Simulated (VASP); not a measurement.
# Neighbours in Er, shell by shell

Er in the hexagonal space group P6₃/mmc, with a = 3.554 Å and c = 5.665 Å. Cell and atoms were relaxed with r²SCAN+U in VASP.

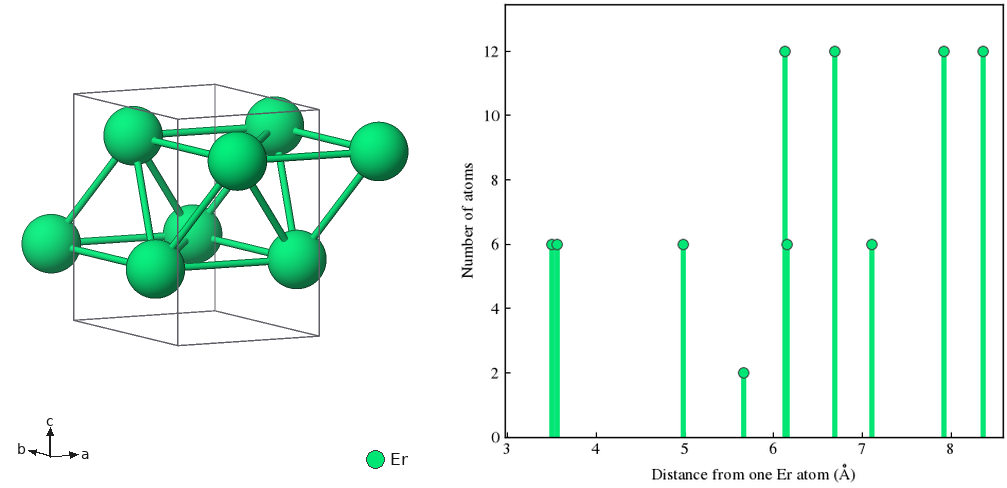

Counting outward from one Er, the atoms come in shells: 6 Er at 3.50 Å, 6 Er at 3.55 Å, 6 Er at 4.99 Å and 2 Er at 5.66 Å. A pair distribution function has its peaks at these distances, each broadened by the atoms' motion.

| distance (Å) | element | atoms |
| --- | --- | --- |
| 3.497 | Er | 6 |
| 3.554 | Er | 6 |
| 4.986 | Er | 6 |
| 5.665 | Er | 2 |
| 6.123 | Er | 12 |
| 6.155 | Er | 6 |
| 6.687 | Er | 12 |
| 7.108 | Er | 6 |
| 7.921 | Er | 12 |
| 8.365 | Er | 12 |

Cost of the run (VASP, cell relaxation, r2SCAN+U, spin-polarised, Er, 2 atoms, k-mesh 6×6×4, cutoff 460 eV): 19 min of wall time on 4 MPI ranks of Intel Xeon 6975P-C (Granite Rapids), shared host.
